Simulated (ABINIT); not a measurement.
## TlBr (Pm-3m): G0W0 in ABINIT against the wavefunction cutoff in GW

Aim: move the wavefunction cutoff in GW of a G0W0 run on TlBr (Pm-3m) over a wide range.

Method: PBE and many-body steps on it, plane waves, in ABINIT 10.8.3.

### 1. Set-up

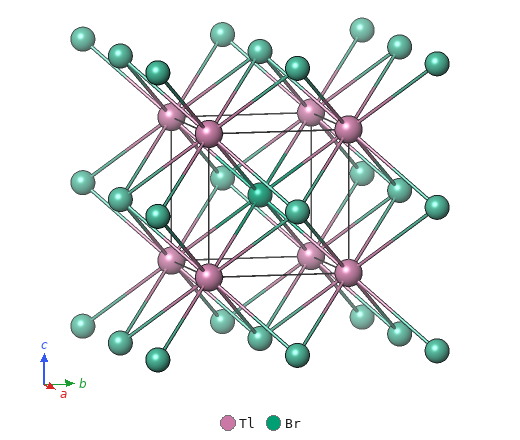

Start, viewed slightly off an axis; thallium pink, bromine teal. Some periodic images of atoms are drawn too.

The cell and positions come from the Crystallography Open Database and are kept as given unless a step says otherwise. Spin-orbit coupling is left out unless a step names it.

### 2. Screening, 4×4×4 mesh, 153 bands, screening to 195.9 eV

This step: ABINIT 10.8.3; RPA screening on PBE, plane waves, norm-conserving pseudopotentials.

The RPA dielectric matrix is built and inverted for each q.

Input file run.abi:

```
acell 3*1.0 Angstrom
rprim 
  3.980000000000 0.000000000000 0.000000000000
  0.000000000000 3.980000000000 0.000000000000
  0.000000000000 0.000000000000 3.980000000000
ntypat 2
znucl 81 35
natom 2
typat 1 2
xred 
  0.000000000000 0.000000000000 0.000000000000
  0.500000000000 0.500000000000 0.500000000000
pp_dirpath "pseudos"
pseudos "Tl.upf, Br.upf"
ecut 27
ngkpt 4 4 4
nshiftk 1
shiftk 0 0 0
kptopt 1
chksymbreak 0
istwfk *1
occopt 1
irdwfk 1
optdriver 3
nband 153
ecuteps 7.2
inclvkb 2
awtr 1
symchi 1
ecutwfn 8.1
indata_prefix "in"
outdata_prefix "out"
tmpdata_prefix "tmp"
```

The run is started by

```sh
$ OMP_NUM_THREADS=1 mpirun -n 4 abinit run.abi > log
```

Log:

```text
.Version 10.8.3 of ABINIT. v10.8.2 released Aug 2026.

 Symmetries : space group Pm -3 m (#221); Bravais cP (primitive cubic)
[... echo of the input left out ...]
== DATASET  1 ==================================================================
-   mpi_nproc: 4, omp_nthreads: 1 (-1 if OMP is not activated)

--- !DatasetInfo
iteration_state: {dtset: 1, }
dimensions: {natom: 2, nkpt: 10, mband: 153, nsppol: 1, nspinor: 1, nspden: 1, mpw: 480, }
cutoff_energies: {ecut:   8.1, pawecutdg:  -1.0, }
electrons: {nelect:   2.00000000E+01, charge:   0.00000000E+00, occopt:   1.00000000E+00, tsmear:   1.00000000E-02, }

 SCREENING: Calculation of the susceptibility and dielectric matrices

 Based on a program developped by R.W. Godby, V. Olevano, G. Onida, and L. Reining.
 Incorporated in ABINIT by V. Olevano, G.-M. Rignanese, and M. Torrent.
.Using double precision arithmetic ; gwpc =  8

[... cell and pseudopotentials left out ...]
--------------------------------------------------------------------------------

 ==== K-mesh for the wavefunctions ====
 Number of points in the irreducible wedge :    10
[... list of points left out ...]
 Together with 48 symmetry operations and time-reversal symmetry
 yields    64 points in the full Brillouin Zone.

 ==== Q-mesh for the screening function ====
 Number of points in the irreducible wedge :    10
[... list of points left out ...]
 Together with 48 symmetry operations and time-reversal symmetry
 yields    64 points in the full Brillouin Zone.

 setmesh: FFT mesh size selected  =    20x   20x   20
          total number of points  =         8000

 vcoul_init : cutoff-mode = AUXILIARY_FUNCTION
 q-points for optical limit:   1
     1)      0.000010    0.000020    0.000030

- screening: taking advantage of time-reversal symmetry
- Maximum band index for partially occupied states nbvw = 10
- Remaining bands to be divided among processors   nbcw = 143
- Number of bands treated by each node ~35

 Number of electrons calculated from density =   19.5666; Expected =   20.0000
 average of density, n =  0.045991
 r_s =    1.7315
 omega_plasma =   20.6866 [eV]

 calculating chi0 at frequencies [eV] :
  1    0.000000E+00    0.000000E+00
  2    0.000000E+00    2.068664E+01

--------------------------------------------------------------------------------
  q-point number  1        q = ( 0.000000, 0.000000, 0.000000) [r.l.u.]
--------------------------------------------------------------------------------
[... chi0 elements left out ...]
 For q-point:  0.000010 0.000020 0.000030
  dielectric constant =   6.4996
  dielectric constant without local fields =   7.6633

  Average fulfillment of the sum rule on Im[epsilon] for q-point    1 :    107.67  [%]
[... wings left out ...]
  q-point number  2        q = ( 0.250000, 0.000000, 0.000000) [r.l.u.]
--------------------------------------------------------------------------------
[... chi0 elements left out ...]
  Average fulfillment of the sum rule on Im[epsilon] for q-point    2 :    151.51  [%]

 [... 8 further q-points ...]
```

Elapsed: 21 s, on 4 MPI ranks of AMD EPYC 7R13 (Zen 3), shared host; peak memory 0.58 GiB.

Numbers from this step:

```yaml
eps_infinity_with_local_fields_on_this_mesh_along_the_program_s_q_direction: 6.500
the_same_without_local_fields: 7.663
plasma_frequency: 20.69 eV
plane_waves_in_the_screening_matrix: 389
```

Local fields lower ε∞ by 15 %. On a Γ-centred mesh this coarse the value itself is usually too large, while a short band sum pulls it down.

### 3. 8.1 Ha

This step: G0W0 on PBE, plane waves, norm-conserving pseudopotentials.

run.abi: that of step 2 with these lines changed.

```diff
@@ -23,8 +23,17 @@
 irdwfk 1
-optdriver 3
+optdriver 4
 nband 153
+gwcalctyp 0
+ecutsigx 8.1
+symsigma 1
+nkptgw 2
+kptgw 
+  0.5000000000 0.0000000000 0.0000000000
+  0.0000000000 0.0000000000 0.0000000000
+bdgw 
+  8 13
+  8 12
 ecuteps 7.2
-inclvkb 2
-awtr 1
-symchi 1
+irdscr 1
+ppmodel 1
 ecutwfn 8.1
```

Log:

```text
.Version 10.8.3 of ABINIT. v10.8.2 released Aug 2026.

 Symmetries : space group Pm -3 m (#221); Bravais cP (primitive cubic)
[... echo of the input left out ...]
== DATASET  1 ==================================================================
-   mpi_nproc: 4, omp_nthreads: 1 (-1 if OMP is not activated)

--- !DatasetInfo
iteration_state: {dtset: 1, }
dimensions: {natom: 2, nkpt: 10, mband: 153, nsppol: 1, nspinor: 1, nspden: 1, mpw: 480, }
cutoff_energies: {ecut:   8.1, pawecutdg:  -1.0, }
electrons: {nelect:   2.00000000E+01, charge:   0.00000000E+00, occopt:   1.00000000E+00, tsmear:   1.00000000E-02, }

 SIGMA: Calculation of the GW corrections

 Based on a program developped by R.W. Godby, V. Olevano, G. Onida, and L. Reining.
 Incorporated in ABINIT by V. Olevano, G.-M. Rignanese, and M. Torrent.
.Using double precision arithmetic ; gwpc =  8

[... cell and pseudopotentials left out ...]
--------------------------------------------------------------------------------

 ==== K-mesh for the wavefunctions ====
 Number of points in the irreducible wedge :    10
[... list of points left out ...]
 Together with 48 symmetry operations and time-reversal symmetry
 yields    64 points in the full Brillouin Zone.

 ==== Q-mesh for screening function ====
 Number of points in the irreducible wedge :    10
[... list of points left out ...]
 Together with 48 symmetry operations and time-reversal symmetry
 yields    64 points in the full Brillouin Zone.

 vcoul_init : cutoff-mode = AUXILIARY_FUNCTION
 q-points for optical limit:   1
     1)      0.000010    0.000020    0.000030
 setmesh: FFT mesh size selected  =    20x   20x   20
          total number of points  =         8000

 Number of electrons calculated from density =   19.5666; Expected =   20.0000
 average of density, n =  0.045991
 r_s =    1.7315
 omega_plasma =   20.6866 [eV]

 === KS Band Gaps ===
  >>>> For spin  1
   Minimum direct gap =   1.8632 [eV], located at k-point      :   0.5000  0.0000  0.0000
   Fundamental gap    =   1.8632 [eV], Top of valence bands at :   0.5000  0.0000  0.0000
                                       Bottom of conduction at :   0.5000  0.0000  0.0000
 SIGMA fundamental parameters:
 PLASMON POLE MODEL  1
 number of plane-waves for SigmaX                  461
 number of plane-waves for SigmaC and W            389
 number of plane-waves for wavefunctions           461
 number of bands                                   153
 number of independent spin polarizations            1
 number of spinorial components                      1
 number of k-points in IBZ                          10
 number of q-points in IBZ                          10
 number of symmetry operations                      48
 number of k-points in BZ                           64
 number of q-points in BZ                           64
 number of frequencies for dSigma/dE                 9
 frequency step for dSigma/dE [eV]                0.25
 number of omega for Sigma on real axis              0
 max omega for Sigma on real axis  [eV]           0.00
 zcut for avoiding poles [eV]                     0.10

 EPSILON^-1 parameters (SCR file):
 dimension of the eps^-1 matrix on file            389
 dimension of the eps^-1 matrix used               389
 number of plane-waves for wavefunctions           461
 number of bands                                   153
 number of q-points in IBZ                          10
 number of frequencies                               2
 number of real frequencies                          1
 number of imag frequencies                          1

 matrix elements of self-energy operator (all in [eV])

 Perturbative Calculation

--- !SelfEnergy_ee
iteration_state: {dtset: 1, }
kpoint     : [   0.500,    0.000,    0.000, ]
spin       : 1
KS_gap     :    1.863
QP_gap     :    2.898
Delta_QP_KS:    1.035
data: !SigmaeeData |
     Band     E0 <VxcDFT>   SigX SigC(E0)      Z dSigC/dE  Sig(E)    E-E0       E
        8   1.391 -12.959 -16.404   2.381   0.781  -0.281 -13.789  -0.830   0.561
        9   1.391 -12.959 -16.404   2.381   0.781  -0.281 -13.789  -0.830   0.561
       10   2.190 -13.299 -15.824   1.272   0.794  -0.260 -14.293  -0.994   1.196
       11   4.053  -8.646  -5.791  -2.805   0.822  -0.216  -8.605   0.041   4.094
       12   7.964  -9.458  -5.862  -3.342   0.813  -0.230  -9.252   0.207   8.170
       13   7.964  -9.458  -5.862  -3.342   0.813  -0.230  -9.252   0.207   8.170

--- !SelfEnergy_ee
iteration_state: {dtset: 1, }
kpoint     : [   0.000,    0.000,    0.000, ]
spin       : 1
KS_gap     :    8.318
QP_gap     :    9.679
Delta_QP_KS:    1.361
data: !SigmaeeData |
     Band     E0 <VxcDFT>   SigX SigC(E0)      Z dSigC/dE  Sig(E)    E-E0       E
        8   0.893 -12.345 -16.054   2.497   0.779  -0.284 -13.289  -0.944  -0.052
        9   0.893 -12.345 -16.054   2.497   0.779  -0.284 -13.289  -0.944  -0.052
       10   0.893 -12.345 -16.054   2.497   0.779  -0.284 -13.289  -0.944  -0.052
       11   9.211  -7.915  -3.412  -3.993   0.818  -0.222  -7.498   0.417   9.627
       12   9.211  -7.915  -3.412  -3.993   0.818  -0.222  -7.498   0.417   9.627

== END DATASET(S) ==============================================================
================================================================================

 -outvars: echo values of variables after computation  --------
           etotal      0.0000000000E+00
            nband         153
             nkpt          10
          spgroup         221
 [... the other variables as echoed above ...]

 Calculation completed.
```

Wall time 38 s (4 MPI ranks); peak memory 0.88 GiB.

Numbers from this step:

```
G0W0 gap on the points computed              : 2.898 eV
starting gap on the mesh                     : 1.863 eV
k of the valence top                         : 0.5, 0, 0
k of the conduction bottom                   : 0.5, 0, 0
Z at the valence top                         : 0.794
Z at the conduction bottom                   : 0.822
least direct G0W0 gap on the computed points : 2.898 eV
```

### 4. Screening, 4×4×4 mesh, 153 bands, screening to 195.9 eV

This step: RPA screening on PBE, plane waves, norm-conserving pseudopotentials.

run.abi: that of step 3 with these lines changed.

```diff
@@ -23,18 +23,9 @@
 irdwfk 1
-optdriver 4
+optdriver 3
 nband 153
-gwcalctyp 0
-ecutsigx 8.1
-symsigma 1
-nkptgw 2
-kptgw 
-  0.5000000000 0.0000000000 0.0000000000
-  0.0000000000 0.0000000000 0.0000000000
-bdgw 
-  8 13
-  8 12
 ecuteps 7.2
-irdscr 1
-ppmodel 1
-ecutwfn 8.1
+inclvkb 2
+awtr 1
+symchi 1
+ecutwfn 13.5
 indata_prefix "in"
```

Log:

```text
.Version 10.8.3 of ABINIT. v10.8.2 released Aug 2026.

 Symmetries : space group Pm -3 m (#221); Bravais cP (primitive cubic)
[... echo of the input left out ...]
== DATASET  1 ==================================================================
-   mpi_nproc: 4, omp_nthreads: 1 (-1 if OMP is not activated)

--- !DatasetInfo
iteration_state: {dtset: 1, }
dimensions: {natom: 2, nkpt: 10, mband: 153, nsppol: 1, nspinor: 1, nspden: 1, mpw: 1024, }
cutoff_energies: {ecut:  13.5, pawecutdg:  -1.0, }
electrons: {nelect:   2.00000000E+01, charge:   0.00000000E+00, occopt:   1.00000000E+00, tsmear:   1.00000000E-02, }

 SCREENING: Calculation of the susceptibility and dielectric matrices

 Based on a program developped by R.W. Godby, V. Olevano, G. Onida, and L. Reining.
 Incorporated in ABINIT by V. Olevano, G.-M. Rignanese, and M. Torrent.
.Using double precision arithmetic ; gwpc =  8

[... cell and pseudopotentials left out ...]
--------------------------------------------------------------------------------

 ==== K-mesh for the wavefunctions ====
 Number of points in the irreducible wedge :    10
[... list of points left out ...]
 Together with 48 symmetry operations and time-reversal symmetry
 yields    64 points in the full Brillouin Zone.

 ==== Q-mesh for the screening function ====
 Number of points in the irreducible wedge :    10
[... list of points left out ...]
 Together with 48 symmetry operations and time-reversal symmetry
 yields    64 points in the full Brillouin Zone.

 setmesh: FFT mesh size selected  =    24x   24x   24
          total number of points  =        13824

 vcoul_init : cutoff-mode = AUXILIARY_FUNCTION
 q-points for optical limit:   1
     1)      0.000010    0.000020    0.000030

- screening: taking advantage of time-reversal symmetry
- Maximum band index for partially occupied states nbvw = 10
- Remaining bands to be divided among processors   nbcw = 143
- Number of bands treated by each node ~35

 Number of electrons calculated from density =   19.9670; Expected =   20.0000
 average of density, n =  0.046932
 r_s =    1.7198
 omega_plasma =   20.8972 [eV]

 calculating chi0 at frequencies [eV] :
  1    0.000000E+00    0.000000E+00
  2    0.000000E+00    2.089723E+01

--------------------------------------------------------------------------------
  q-point number  1        q = ( 0.000000, 0.000000, 0.000000) [r.l.u.]
--------------------------------------------------------------------------------
[... chi0 elements left out ...]
 For q-point:  0.000010 0.000020 0.000030
  dielectric constant =   6.5278
  dielectric constant without local fields =   7.7052

  Average fulfillment of the sum rule on Im[epsilon] for q-point    1 :    108.07  [%]
[... wings left out ...]
  q-point number  2        q = ( 0.250000, 0.000000, 0.000000) [r.l.u.]
--------------------------------------------------------------------------------
[... chi0 elements left out ...]
  Average fulfillment of the sum rule on Im[epsilon] for q-point    2 :    135.75  [%]

 [... 8 further q-points ...]
```

Wall time 32 s (4 MPI ranks); peak memory 0.78 GiB; 2.1 min of CPU time.

This step gave:

```
ε∞ with local fields, on this mesh, along the program's q direction : 6.528
the same without local fields                                       : 7.705
plasma frequency                                                    : 20.90 eV
plane waves in the screening matrix                                 : 389
```

### 5. 13.5 Ha

The self-energy is evaluated for the states that the input lists, and the levels follow from it, in one-shot runs by the linearised quasiparticle equation.

This step: G0W0 on PBE, plane waves, norm-conserving pseudopotentials.

run.abi: that of step 4 with these lines changed.

```diff
@@ -23,8 +23,17 @@
 irdwfk 1
-optdriver 3
+optdriver 4
 nband 153
+gwcalctyp 0
+ecutsigx 13.5
+symsigma 1
+nkptgw 2
+kptgw 
+  0.5000000000 0.0000000000 0.0000000000
+  0.0000000000 0.0000000000 0.0000000000
+bdgw 
+  8 13
+  8 12
 ecuteps 7.2
-inclvkb 2
-awtr 1
-symchi 1
+irdscr 1
+ppmodel 1
 ecutwfn 13.5
```

Log:

```text
.Version 10.8.3 of ABINIT. v10.8.2 released Aug 2026.

 Symmetries : space group Pm -3 m (#221); Bravais cP (primitive cubic)
[... echo of the input left out ...]
== DATASET  1 ==================================================================
-   mpi_nproc: 4, omp_nthreads: 1 (-1 if OMP is not activated)

--- !DatasetInfo
iteration_state: {dtset: 1, }
dimensions: {natom: 2, nkpt: 10, mband: 153, nsppol: 1, nspinor: 1, nspden: 1, mpw: 1024, }
cutoff_energies: {ecut:  13.5, pawecutdg:  -1.0, }
electrons: {nelect:   2.00000000E+01, charge:   0.00000000E+00, occopt:   1.00000000E+00, tsmear:   1.00000000E-02, }

 SIGMA: Calculation of the GW corrections

 Based on a program developped by R.W. Godby, V. Olevano, G. Onida, and L. Reining.
 Incorporated in ABINIT by V. Olevano, G.-M. Rignanese, and M. Torrent.
.Using double precision arithmetic ; gwpc =  8

[... cell and pseudopotentials left out ...]
--------------------------------------------------------------------------------

 ==== K-mesh for the wavefunctions ====
 Number of points in the irreducible wedge :    10
[... list of points left out ...]
 Together with 48 symmetry operations and time-reversal symmetry
 yields    64 points in the full Brillouin Zone.

 ==== Q-mesh for screening function ====
 Number of points in the irreducible wedge :    10
[... list of points left out ...]
 Together with 48 symmetry operations and time-reversal symmetry
 yields    64 points in the full Brillouin Zone.

 vcoul_init : cutoff-mode = AUXILIARY_FUNCTION
 q-points for optical limit:   1
     1)      0.000010    0.000020    0.000030
 setmesh: FFT mesh size selected  =    25x   25x   25
          total number of points  =        15625

 Number of electrons calculated from density =   19.9670; Expected =   20.0000
[...]
number of omega for Sigma on real axis              0
 max omega for Sigma on real axis  [eV]           0.00
 zcut for avoiding poles [eV]                     0.10

 EPSILON^-1 parameters (SCR file):
 dimension of the eps^-1 matrix on file            389
 dimension of the eps^-1 matrix used               389
 number of plane-waves for wavefunctions          1021
 number of bands                                   153
 number of q-points in IBZ                          10
 number of frequencies                               2
 number of real frequencies                          1
 number of imag frequencies                          1

 matrix elements of self-energy operator (all in [eV])

 Perturbative Calculation

--- !SelfEnergy_ee
iteration_state: {dtset: 1, }
kpoint     : [   0.500,    0.000,    0.000, ]
spin       : 1
KS_gap     :    1.863
QP_gap     :    2.855
Delta_QP_KS:    0.992
data: !SigmaeeData |
     Band     E0 <VxcDFT>   SigX SigC(E0)      Z dSigC/dE  Sig(E)    E-E0       E
        8   1.391 -13.034 -16.505   2.371   0.782  -0.279 -13.894  -0.860   0.531
        9   1.391 -13.034 -16.505   2.371   0.782  -0.279 -13.894  -0.860   0.531
       10   2.190 -13.318 -15.807   1.258   0.794  -0.259 -14.296  -0.978   1.213
[...]
--- !SelfEnergy_ee
iteration_state: {dtset: 1, }
kpoint     : [   0.000,    0.000,    0.000, ]
spin       : 1
KS_gap     :    8.318
QP_gap     :    9.701
Delta_QP_KS:    1.383
data: !SigmaeeData |
     Band     E0 <VxcDFT>   SigX SigC(E0)      Z dSigC/dE  Sig(E)    E-E0       E
[...]
11   9.211  -8.102  -3.612  -3.992   0.819  -0.221  -7.695   0.408   9.618
       12   9.211  -8.102  -3.612  -3.992   0.819  -0.221  -7.695   0.408   9.618

== END DATASET(S) ==============================================================
================================================================================

 -outvars: echo values of variables after computation  --------
           etotal      0.0000000000E+00
            nband         153
             nkpt          10
          spgroup         221
 [... the other variables as echoed above ...]

 Calculation completed.
```

It took 39 s on 4 MPI ranks; peak memory 1.1 GiB.

This step gave:

| Quantity | Value |
| --- | --- |
| G0W0 gap on the points computed | 2.855 eV |
| starting gap on the mesh | 1.863 eV |
| k of the valence top | 0.5, 0, 0 |
| k of the conduction bottom | 0.5, 0, 0 |
| Z at the valence top | 0.794 |
| Z at the conduction bottom | 0.822 |
| least direct G0W0 gap on the computed points | 2.855 eV |

The gap on the mesh goes from 1.86 eV to 2.85 eV, a correction of +0.99 eV.

[end of part 1 of 2]

[Paths, hosts, dates, memory and timing lines, banners, echoed tables and standing remarks are left out of the program output.]

[Logs are printed without paths, hosts, clocks, repeated set-up lines and the standing remarks that a program may print on its own settings, such as how far it seeks lower states.]

[Runs of the session that timed out or met a known fault of the program may be left out.]

[Hosts, paths, dates, database ids (printed as entryN), source tags and the programs' standing remarks are cut or masked in the printed files.]

[G0W0 gaps are taken among the corrected bands and points alone; a level outside them can change the order at an edge.]

[Where the unnamed code stands beside ABINIT at settings called matched, ABINIT's density can come from a denser mesh and the files from another edition; pairs whose starting gaps differed by over 0.03 eV were left out, so agreement reads better than it is.]
